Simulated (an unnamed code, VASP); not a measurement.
# Cross-check of ZnSe between VASP and the unnamed code, part 2 of 2

One calculation is typed for both programs; each brings its own data sets and cutoff. How far apart do they land?

VASP 6.6.1 and the unnamed code.

So far: Set-up; VASP: single point, RPBE.

### Step 3. The unnamed code: single point, RPBE

Level of this step: the unnamed code beside VASP: Kohn-Sham DFT, plane waves, RPBE (unnamed code).

The unnamed code runs on its default PAW (the set named soft_2) files.

The same cell, functional, mesh and smearing now go to the unnamed code, which takes its cutoff from its data sets.

input.yaml

```yaml
crystal:
  lattice:
    - [7.9599990412, 0.0, 0.0]
    - [0.0, 6.53, 0.0]
    - [0.0, 0.0, 25.8172075894]
  atoms:
    - { symbol: Zn, position: [0.5, 0.0, 0.31451891] }
    - { symbol: Zn, position: [0.0, 0.0, 0.31451891] }
    - { symbol: Zn, position: [0.75, 0.5, 0.35902128] }
    - { symbol: Zn, position: [0.25, 0.5, 0.35902128] }
    - { symbol: Zn, position: [0.75, 0.992168306, 0.4524952067] }
    - { symbol: Zn, position: [0.25, 0.992168306, 0.4524952067] }
    - { symbol: Zn, position: [0.0, 0.4285890844, 0.4738916433] }
    - { symbol: Zn, position: [0.5, 0.4285890844, 0.4738916433] }
    - { symbol: Se, position: [0.5, 0.615, 0.31451891] }
    - { symbol: Se, position: [0.0, 0.615, 0.31451891] }
    - { symbol: Se, position: [0.75, 0.115, 0.35902128] }
    - { symbol: Se, position: [0.25, 0.115, 0.35902128] }
    - { symbol: Se, position: [0.75, 0.61150439, 0.4515663493] }
    - { symbol: Se, position: [0.25, 0.61150439, 0.4515663493] }
    - { symbol: Se, position: [0.0, 0.0869756529, 0.5012040014] }
    - { symbol: Se, position: [0.5, 0.0869756529, 0.5012040014] }
hamiltonian:
  xc: rpbe
  pseudopotentials: { kind: paw }
kpoints:
  mp_grid: { grid: [2, 3, 1] }
scf:
  occupations: { method: gaussian, width: 0.05 }
  n_extra_bands: 8
efield:
  axis: 3
  dipole_correction: true
  ramp_width: 0.04
output:
  forces: true
  eigenvalues: true
```

Started as:

```sh
$ dft run input.yaml --threads 8 --pin off --max-ram 18432MiB --backend cpu --events-out ev --progress --plain --runs-dir out
```

Numbers of over 12 decimals in the logs are rounded to 6 here.

The program printed:

```text
scf.n_extra_bands = 8 over 112 filled bands (N_el = 224.0): the run solves 120 bands
Engine: dft, aarch64-unknown-linux-gnu
Pseudopotentials: kind: paw
Pseudopotential: Zn, paw, valence charge 12, recommended cutoff 420 eV (normal), Zn.paw
Pseudopotential: Se, paw, valence charge 16, recommended cutoff 420 eV (normal), Se.paw
Functional definition: RPBE
  parameter kappa = 0.804
  parameter beta = 0.066725
  exchange = rpbe_x(kappa = kappa, mu = beta*pi^2/3)
  correlation = pbe_c(beta = beta)
Crystal: 16 atoms, lattice volume = 1341.947 Å³
Basis set: ecut = 420 eV, 26221 PW (Γ), exchange–correlation on 108×90×360 points (8 copies of the dense FFT grid, shifted against one another)
Bands: 120, of which v1, the nominal top of the filled ones, is band 112 counted from 1 (111 counted from 0)
Symmetry: 4 space group operations
Space group: Pm (ITA 6), of the structure as read, at distance tolerance 1.1e-4 Å
k-points: 4 of 6 (time reversal used)
Non-local potential: Zn, projectors of the file, l = 0: 2, l = 1: 2, l = 2: 3, l = 3: 1
Non-local potential: Se, projectors of the file, l = 0: 2, l = 1: 2, l = 2: 3, l = 3: 1
PAW form: soft (Blöchl's): semilocal exchange-correlation on the pseudo side does not see the compensation charge
PAW frozen core: Zn, regenerated for the run's functional, and the local potential with it (the file was generated under x = pbe(κ = 0.804, μ = 0.219515), c = pbe(β = 0.066725))
PAW frozen core: Se, regenerated for the run's functional, and the local potential with it (the file was generated under x = pbe(κ = 0.804, μ = 0.219515), c = pbe(β = 0.066725))
PAW one-centre angular grid: Zn, 590 points (default); XC on 64 Gauss nodes
PAW one-centre angular grid: Se, 590 points (default); XC on 64 Gauss nodes
Initial density: superposition of atomic densities (neutral atoms: chi_scale 0, normalization atom), corrected by the library's trained network
Initial wavefunctions: pseudopotential atomic-orbital guess
Functional: x = rpbe, c = pbe(β = 0.066725)
SCF iter   1: F=—  HF=-70405.519641 eV  |F-HF|=—  |Δ(HF+E_count)|=         —  Δρ=1.86e-3  dr2=3.65e-2  ethr=1.77e-3  p=-0.100 e·Å  D=-1.34e-2 V/Å  ΔV_dip=0.35 eV  dr2_dipole=7.82e-4  V_vac-E_F(+/−)=4.62/4.28 eV  ⟨swp⟩=7.0  Hψ=2163  notcnv=0  defer=1
efield: sawtooth ramp at fractional position 0.8879 (placed from the atoms, in the widest stretch of the axis that holds none; the zero of the levels goes with the place), width 0.0400; the density the first Hamiltonian is built on has a dipole p = -0.100 e·Å; the dipole correction subtracts the counter field D = -1.34e-2 V/Å, which shifts the + side's vacuum level by +0.35 eV against the − side's; the planar-averaged density in the ramp window peaks in size at 1.1e-5 e/Å³
preconditioner: auto → Resta (q_TF=auto, 2.024 Å⁻¹)  ε∞=2.9  [insulator: Δε(μ)=1.353 eV  Ē_g=8.902 eV  σ=0.050 eV  W_gap=1.00  n_scr=188 (ndim 8)  ℏωp=12.2 eV  f_vac=0.700  D(μ)=0.00/eV (n_scr^D=0)  ε∞_Penn≈2.9  vacuum switching on, ρ_ref=5.7e-3 e/Å³]
SCF iter   2: F=—  HF=-70405.515517 eV  |F-HF|=—  |Δ(HF+E_count)|=   4.12e-3  Δρ=6.02e-4  dr2=3.79e-3  ethr=1.63e-5  p=-0.119 e·Å  D=-1.61e-2 V/Å  ΔV_dip=0.41 eV  dr2_dipole=1.06e-5  V_vac-E_F(+/−)=4.68/4.26 eV  ⟨swp⟩=2.0  Hψ=880  notcnv=0  defer=8
SCF iter   3: F=—  HF=-70405.515205 eV  |F-HF|=—  |Δ(HF+E_count)|=   3.13e-4  Δρ=4.26e-4  dr2=1.58e-3  ethr=1.69e-6  p=-0.117 e·Å  D=-1.57e-2 V/Å  ΔV_dip=0.41 eV  dr2_dipole=2.08e-6  V_vac-E_F(+/−)=4.68/4.28 eV  ⟨swp⟩=2.0  Hψ=728  notcnv=0  defer=8
SCF iter   4: F=—  HF=-70405.515801 eV  |F-HF|=—  |Δ(HF+E_count)|=   5.96e-4  Δρ=1.61e-4  dr2=5.97e-4  ethr=7.04e-7  p=-0.116 e·Å  D=-1.56e-2 V/Å  ΔV_dip=0.40 eV  dr2_dipole=1.70e-5  V_vac-E_F(+/−)=4.68/4.28 eV  ⟨swp⟩=2.0  Hψ=726  notcnv=0  defer=8
SCF iter   5: F=—  HF=-70405.515971 eV  |F-HF|=—  |Δ(HF+E_count)|=   1.71e-4  Δρ=5.15e-5  dr2=6.56e-5  ethr=2.67e-7  p=-0.119 e·Å  D=-1.60e-2 V/Å  ΔV_dip=0.41 eV  dr2_dipole=1.73e-7  V_vac-E_F(+/−)=4.69/4.28 eV  ⟨swp⟩=2.0  Hψ=588  notcnv=0  defer=8
SCF iter   6: F=—  HF=-70405.516101 eV  |F-HF|=—  |Δ(HF+E_count)|=   1.29e-4  Δρ=2.23e-5  dr2=9.64e-6  ethr=2.93e-8  p=-0.118 e·Å  D=-1.59e-2 V/Å  ΔV_dip=0.41 eV  dr2_dipole=7.36e-7  V_vac-E_F(+/−)=4.69/4.28 eV  ⟨swp⟩=2.0  Hψ=760  notcnv=0  defer=8
SCF iter   7: F=—  HF=-70405.516113 eV  |F-HF|=—  |Δ(HF+E_count)|=   1.24e-5  Δρ=1.05e-5  dr2=1.26e-6  ethr=4.31e-9  p=-0.118 e·Å  D=-1.59e-2 V/Å  ΔV_dip=0.41 eV  dr2_dipole=2.06e-9  V_vac-E_F(+/−)=4.69/4.28 eV  ⟨swp⟩=2.0  Hψ=760  notcnv=0  defer=8
SCF iter   8: F=—  HF=-70405.516115 eV  |F-HF|=—  |Δ(HF+E_count)|=   1.54e-6  Δρ=5.75e-6  dr2=4.12e-7  ethr=5.61e-10  p=-0.118 e·Å  D=-1.59e-2 V/Å  ΔV_dip=0.41 eV  dr2_dipole=1.01e-8  V_vac-E_F(+/−)=4.69/4.28 eV  ⟨swp⟩=2.0  Hψ=786  notcnv=0  defer=8
SCF iter   9: F=-70405.516115 eV  HF=-70405.516115 eV  |F-HF|=1.56e-7  |Δ(HF+E_count)|=   3.79e-7  Δρ=1.57e-6  dr2=5.36e-8  ethr=4.46e-11  p=-0.118 e·Å  D=-1.59e-2 V/Å  ΔV_dip=0.41 eV  dr2_dipole=2.44e-9  V_vac-E_F(+/−)=4.69/4.28 eV  ⟨swp⟩=8.8  Hψ=2406  notcnv=0
SCF 1 converged in 9 iterations: F = -70405.516115 eV  dr2 = 5.36e-8
  greatest PAW one-centre occupation: 1.000 electrons in one spin orbital (limit 2), on the Se atom at site 15 (counted from 0), in its partial waves of l = 2
SCF converged after 9 iterations
Free energy (F): -70405.516115 eV
Harris-Foulkes:  -70405.516115 eV  (|F-HF|=1.56e-7)
Internal energy: -70405.516115 eV  (E = F + TS)
E sigma→0 (E₀):  -70405.516115 eV
Fermi energy:    -1.194673 eV
Dipole field:    D = -0.015961 V/Å  (p = -0.118368 e·Å, saw-weighted, corrected)
Work function:   Φ+ = 4.6884 eV   Φ− = 4.2763 eV
Levels:          The Fermi level and band energies are counted from a zero that moves with the ramp; work functions are not
--- Per-component energies (eV) ---
  E_band       = -4973.126712
  E_kinetic    = 1992.611093
  E_local      = -247154.426766  (includes V_loc(G=0)·N_el)
  E_nonlocal   = 134.652643
  E_hartree    = 121326.651222
  E_xc         = -1932.137746
  E_vxc        = -1190.928414  (∫ρ·V_xc dr)
  E_paw        = -30001.321108  (= ΣΔE_a)
  E_vpaw       = -1407.947975  (= ΣTr[D̂ρ^β])
  E_aug_tail   = -0.007549  (compensation charges beyond the density's cutoff)
  E_efield     = 0.000945  (sawtooth field / dipole correction)
  E_vefield    = -0.377534  (∫n·V_field dr)
  E_ewald      = 85231.249903
  E_core_change = -2.788752  (= ΣΔE_core)
  E_smearing   = -0.000000  (= −TS)
  E_closure    = -0.000000  (closes the sum)
  Σ components = -70405.516115   (vs F -70405.516115, Δ=0.00e0)
--- Forces (eV/Å), atoms counted from 1 ---
  atom   1  Zn     0.00000000    -1.12519776     0.71264273
  atom   2  Zn    -0.00000000    -1.12519776     0.71264273
  atom   3  Zn     0.00000000     0.24131997    -0.11976306
  atom   4  Zn     0.00000000     0.24131997    -0.11976306
  atom   5  Zn    -0.00000000    -0.00468960     0.07877602
  atom   6  Zn    -0.00000000    -0.00468960     0.07877602
  atom   7  Zn     0.00000000    -0.00281764     0.14461387
  atom   8  Zn     0.00000000    -0.00281764     0.14461387
  atom   9  Se     0.00000000     0.41836861    -0.84575783
  atom  10  Se    -0.00000000     0.41836861    -0.84575783
  atom  11  Se     0.00000000     0.50357634    -0.37415550
  atom  12  Se    -0.00000000     0.50357634    -0.37415550
  atom  13  Se     0.00000000    -0.00302301     0.14504887
  atom  14  Se     0.00000000    -0.00302301     0.14504887
  atom  15  Se     0.00000000    -0.02754429     0.25862015
  atom  16  Se    -0.00000000    -0.02754429     0.25862015
  max |Σ_I F_I| component: 5.05e-5 eV/Å
--- Band table (eV) ---
  k-point 0: bands = [... 108 lower, -2.5128, -2.3149, -2.1228, -1.8678, -0.5215, 0.1835, 0.6907, 1.3838, ... 4 higher]
  k-point 1: bands = [... 108 lower, -2.5425, -2.4505, -2.3013, -2.1277, 0.0196, 0.1013, 0.9345, 1.4062, ... 4 higher]
  k-point 2: bands = [... 108 lower, -2.7722, -2.7722, -2.2529, -2.2529, 0.0730, 0.0730, 1.6138, 1.6138, ... 4 higher]
  k-point 3: bands = [... 108 lower, -2.8505, -2.8505, -2.3104, -2.3104, 0.1966, 0.1966, 1.7247, 1.7247, ... 4 higher]
```

It took 11 s on 8 threads of Arm Neoverse V2, shared host; peak memory 2.8 GiB; 80 s of CPU time.

In the SCF lines HF is the Harris–Foulkes energy and dr2 the Hartree energy of the density residual, in eV; the loop may stop once dr2 is under the threshold and the program's other checks hold. Hψ counts applications of the Hamiltonian.

### Step 4. Comparison

Known differences besides the PAW data sets themselves: the data sets hold 224 valence electrons in the unnamed code (default PAW (the set named soft_2) files) and 144 in VASP; the cutoff is 420 eV in the unnamed code and 400 eV in VASP (PREC = Normal, projectors in real space); the unnamed code makes its cores anew for this functional, VASP keeps those of its PBE data sets; VASP leaves aspherical gradient terms in its spheres out (LASPH is not set), the unnamed code keeps them. Total energies have different zeros and are not compared.

Compared:

| quantity | unnamed code | VASP | difference |
| --- | --- | --- | --- |
| gap on the k mesh (eV) | 1.346 | 1.328 | +0.019 |

Forces on 10 of the 16 atoms, picked by the larger force of the two programs (eV/Å; atoms numbered as in POSCAR):

| atom | unnamed code x, y, z | VASP x, y, z |
| --- | --- | --- |
| Zn1 | 0.000, -1.125, 0.713 | 0.000, -1.132, 0.675 |
| Zn2 | 0.000, -1.125, 0.713 | 0.000, -1.132, 0.675 |
| Zn3 | 0.000, 0.241, -0.120 | 0.000, 0.230, -0.104 |
| Zn4 | 0.000, 0.241, -0.120 | 0.000, 0.230, -0.104 |
| Se9 | 0.000, 0.418, -0.846 | 0.000, 0.411, -0.871 |
| Se10 | 0.000, 0.418, -0.846 | 0.000, 0.411, -0.871 |
| Se11 | 0.000, 0.504, -0.374 | 0.000, 0.529, -0.356 |
| Se12 | 0.000, 0.504, -0.374 | 0.000, 0.529, -0.356 |
| Se15 | 0.000, -0.028, 0.259 | 0.000, -0.061, 0.309 |
| Se16 | 0.000, -0.028, 0.259 | 0.000, -0.061, 0.309 |

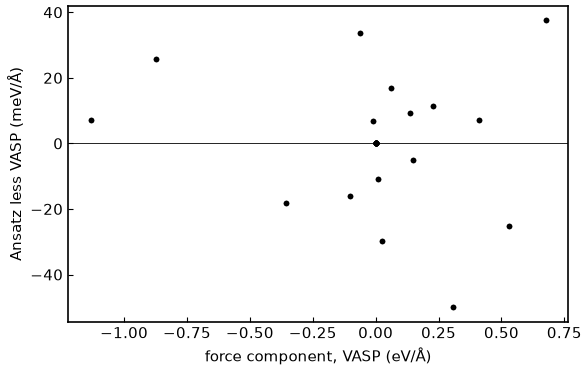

Difference of the force components against their size.

The forces differ by 19 meV/Å r.m.s., which is 5.1 % of the r.m.s. force of 0.37 eV/Å (both taken over all components).

### Step 5. Looking for the cause

The difference is large enough to ask for its cause, so further runs change the set-up of one program at a time, as the table lists.

| run | r.m.s. force difference (% of the r.m.s. force) |
| --- | --- |
| as above | 5.1 |
| cores kept as stored, as VASP does | 5.2 |
| unnamed code's larger PAW set (cutoff 800 eV) | 4.9 |

Wall times of the further runs, in the table's order: the unnamed code 11 s and the unnamed code 46 s, on 8 threads of Arm Neoverse V2, shared host.

### Step 6. VASP: single point, LDA

With cell and atoms fixed, the geometry can't cause a difference; cores, projectors, grids and the points listed under the comparison can.

INCAR

```
SYSTEM = ZnSe
PREC = Normal
ENCUT = 400
EDIFF = 1E-05
NELM = 120
ISMEAR = 0
SIGMA = 0.05
LREAL = Auto
ALGO = Fast
GGA = CA
NBANDS = 89
LORBIT = 11
LWAVE = .FALSE.
LCHARG = .FALSE.
NCORE = 4
IDIPOL = 3
LDIPOL = .TRUE.
DIPOL = 0.5 0.5 0.403
```

POSCAR

```
ZnSe
1.0
    7.9599990412      0.0000000000      0.0000000000
    0.0000000000      6.5300000000      0.0000000000
    0.0000000000      0.0000000000     25.8172075894
Zn Se
8 8
Direct
    0.5000000000      0.0000000000      0.3145189100
    0.0000000000      0.0000000000      0.3145189100
    0.7500000000      0.5000000000      0.3590212800
    0.2500000000      0.5000000000      0.3590212800
    0.7500000000      0.9921683060      0.4524952067
    0.2500000000      0.9921683060      0.4524952067
    0.0000000000      0.4285890844      0.4738916433
    0.5000000000      0.4285890844      0.4738916433
    0.5000000000      0.6150000000      0.3145189100
    0.0000000000      0.6150000000      0.3145189100
    0.7500000000      0.1150000000      0.3590212800
    0.2500000000      0.1150000000      0.3590212800
    0.7500000000      0.6115043900      0.4515663493
    0.2500000000      0.6115043900      0.4515663493
    0.0000000000      0.0869756529      0.5012040014
    0.5000000000      0.0869756529      0.5012040014
```

KPOINTS

```
Automatic mesh
0
Gamma
2 3 1
0 0 0
```

The projector-augmented-wave data sets are Zn and Se (PBE family, release 64).

Started as:

```sh
$ mpirun -np 4 vasp_std
```

The program printed:

```text
[banner, memory and clock lines left out]
running    4 mpi-ranks, on    1 nodes
[...]
[... a notice as in an earlier step ...]

 LDA part: xc-table for (Slater(with rela. corr.)+CA(PZ))
 , standard interpolation
 POSCAR, INCAR and KPOINTS ok, starting setup
[...]
entering main loop
       N       E                     dE             d eps       ncg     rms          rms(c)
DAV:   1     0.846701374064E+03    0.84670E+03   -0.49234E+04   832   0.107E+03
DAV:   2     0.541201904026E+02   -0.79258E+03   -0.76938E+03   860   0.265E+02
DAV:   3    -0.531898732462E+02   -0.10731E+03   -0.10631E+03   824   0.981E+01
DAV:   4    -0.584004160677E+02   -0.52105E+01   -0.51913E+01   824   0.196E+01
[...]
RMM:  19    -0.546681205965E+02   -0.24377E-04   -0.16649E-06   511   0.398E-03    0.205E-03
RMM:  20    -0.546681549899E+02   -0.34393E-04   -0.18010E-06   425   0.314E-03    0.149E-03
RMM:  21    -0.546681641427E+02   -0.91528E-05   -0.45011E-07   298   0.229E-03
   1 F= -.54668164E+02 E0= -.54668164E+02  d E =-.550899E-13
```

OUTCAR, selected parts (step 6):

```text
  Total       -6.8796423    -11.0013554     -6.5901249      0.0000000      1.8929359      0.0000000
  in kB       -8.2137405    -13.1347349     -7.8680800      0.0000000      2.2600135      0.0000000
  external PRESSURE =      -9.7388518 kB  Pullay stress =       0.0000000 kB

 POSITION                                       TOTAL-FORCE (eV/Angst)
 -----------------------------------------------------------------------------------
      3.98000      0.00000      8.12000        -0.000000     -1.210154      1.215089
      0.00000      0.00000      8.12000        -0.000000     -1.210154      1.215089
      5.97000      3.26500      9.26893         0.000000      0.252633     -0.091795
      1.99000      3.26500      9.26893        -0.000000      0.252633     -0.091795
      5.97000      6.47886     11.68216         0.000000     -0.040949      0.108566
      1.99000      6.47886     11.68216         0.000000     -0.040949      0.108566
      0.00000      2.79869     12.23456        -0.000000     -0.053898     -0.056653
      3.98000      2.79869     12.23456        -0.000000     -0.053898     -0.056653
      3.98000      4.01595      8.12000        -0.000000      0.489238     -0.253350
      0.00000      4.01595      8.12000        -0.000000      0.489238     -0.253350
      5.97000      0.75095      9.26893        -0.000000      0.513236     -0.373435
      1.99000      0.75095      9.26893        -0.000000      0.513236     -0.373435
      5.97000      3.99312     11.65818        -0.000000     -0.128599     -0.071276
      1.99000      3.99312     11.65818        -0.000000     -0.128599     -0.071276
      0.00000      0.56795     12.93969        -0.000000      0.178494     -0.477146
      3.98000      0.56795     12.93969        -0.000000      0.178494     -0.477146
 -----------------------------------------------------------------------------------
    total drift:                               -0.000000     -0.010235     -0.087980

  FREE ENERGIE OF THE ION-ELECTRON SYSTEM (eV)
  ---------------------------------------------------
  free  energy   TOTEN  =       -54.6681641427 eV

  energy  without entropy=      -54.6681641427  energy(sigma->0) =      -54.66816414

[... 2 parts as in an earlier step ...]

[... 1 further part left out ...]
[key lines of the parts left out:]
E-fermi :  -3.3949
```

### Step 7. The unnamed code: single point, LDA

The same cell, functional (in two slightly different forms), mesh and smearing now go to the unnamed code, which takes its cutoff from its data sets.

Changes to input.yaml since step 3:

```diff
@@ -23,3 +23,3 @@
 hamiltonian:
-  xc: rpbe
+  xc: lda
   pseudopotentials: { kind: paw }
```

Started as:

```sh
$ dft run input.yaml --threads 8 --pin off --max-ram 18432MiB --backend cpu --events-out ev --progress --plain --runs-dir out
```

The program printed:

```text
[...]
Crystal: 16 atoms, lattice volume = 1341.947 Å³
Basis set: ecut = 420 eV, 26221 PW (Γ)
Bands: 120, of which v1, the nominal top of the filled ones, is band 112 counted from 1 (111 counted from 0)
Symmetry: 4 space group operations
[...]
k-points: 4 of 6 (time reversal used)
[...]
k-point 1: bands = [... 108 lower, -2.9528, -2.8227, -2.6743, -2.5178, -0.4963, -0.4410, 0.2889, 0.7850, ... 4 higher]
  k-point 2: bands = [... 108 lower, -3.1618, -3.1618, -2.6219, -2.6219, -0.4465, -0.4465, 1.0345, 1.0345, ... 4 higher]
  k-point 3: bands = [... 108 lower, -3.2367, -3.2367, -2.6756, -2.6756, -0.3156, -0.3156, 1.1189, 1.1189, ... 4 higher]
[key lines of the parts left out:]
SCF converged after 9 iterations
Free energy (F): -69042.250993 eV
Fermi energy:    -1.678031 eV
Dipole field:    D = -0.012540 V/Å  (p = -0.092998 e·Å, saw-weighted, corrected)
Work function:   Φ+ = 5.1062 eV   Φ− = 4.7824 eV
```

Elapsed: 10 s, on 8 threads; peak memory 2.7 GiB; 78 s of CPU time.

### Step 8. Side by side

What differs besides the data sets and the points named for the pairs above, as far as they apply: the two LDA forms differ slightly. Total energies have different zeros and are not compared.

The two programs side by side:

| quantity | unnamed code | VASP | difference |
| --- | --- | --- | --- |
| gap on the k mesh (eV) | 1.151 | 1.155 | -0.005 |

Forces on 10 of the 16 atoms, picked by the larger force of the two programs (eV/Å; atoms numbered as in POSCAR):

| atom | unnamed code x, y, z | VASP x, y, z |
| --- | --- | --- |
| Zn1 | 0.000, -1.213, 1.261 | 0.000, -1.210, 1.215 |
| Zn2 | 0.000, -1.213, 1.261 | 0.000, -1.210, 1.215 |
| Zn3 | 0.000, 0.259, -0.104 | 0.000, 0.253, -0.092 |
| Zn4 | 0.000, 0.259, -0.104 | 0.000, 0.253, -0.092 |
| Se9 | 0.000, 0.496, -0.217 | 0.000, 0.489, -0.253 |
| Se10 | 0.000, 0.496, -0.217 | 0.000, 0.489, -0.253 |
| Se11 | 0.000, 0.494, -0.383 | 0.000, 0.513, -0.373 |
| Se12 | 0.000, 0.494, -0.383 | 0.000, 0.513, -0.373 |
| Se15 | 0.000, 0.215, -0.540 | 0.000, 0.178, -0.477 |
| Se16 | 0.000, 0.215, -0.540 | 0.000, 0.178, -0.477 |

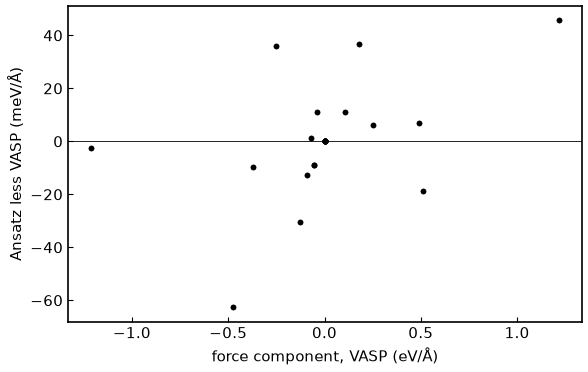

Difference of the force components against their size.

The forces differ by 21 meV/Å r.m.s., which is 5.2 % of the r.m.s. force of 0.41 eV/Å (both taken over all components).

### Step 9. Looking for the cause

The difference is large enough to ask for its cause, so further runs change the set-up of one program at a time, as the table lists.

| run | r.m.s. force difference (% of the r.m.s. force) |
| --- | --- |
| as above | 5.2 |
| cores kept as stored, as VASP does, whose cores stay as stored | 4.7 |
| unnamed code's larger PAW set (cutoff 800 eV) | 5.0 |
| norm-conserving potentials (cutoff 1170 eV) | 5.1 |

Wall times of the further runs, in the table's order: the unnamed code 10 s, the unnamed code 46 s and the unnamed code 62 s, on 8 threads of Arm Neoverse V2, shared host.

### Step 10. Outcome

| Property | Result |
| --- | --- |
| r.m.s. force difference (single point, RPBE) | 5.1 % of the r.m.s. force |
| r.m.s. force difference (single point, LDA) | 5.2 % of the r.m.s. force |

What this shows: The r.m.s. force difference is 5.2 % of the r.m.s. force (single point, LDA), beyond the 3 % picked in this series as the mark of a large difference. For single point, RPBE: no further run halves the r.m.s. force difference; only the unnamed code's side was varied. For single point, LDA: no further run halves the r.m.s. force difference; only the unnamed code's side was varied, and the unnamed code's runs with other potentials lie closer to each other than to VASP, which for this quantity points to VASP's side; this was not tested here. 1 further run on this material is not shown. Differences of this kind measure data sets and numerical settings, not the functional's error against experiment.

[Lines on the potential files, build, host, timing and source positions are cut from VASP's logs without a mark.]

[Logs are printed without paths, hosts, clocks, repeated set-up lines and the standing remarks that a program may print on its own settings, such as how far it seeks lower states.]

[Hosts, paths, dates, database ids (printed as entryN), source tags and the programs' standing remarks are cut or masked in the printed files.]
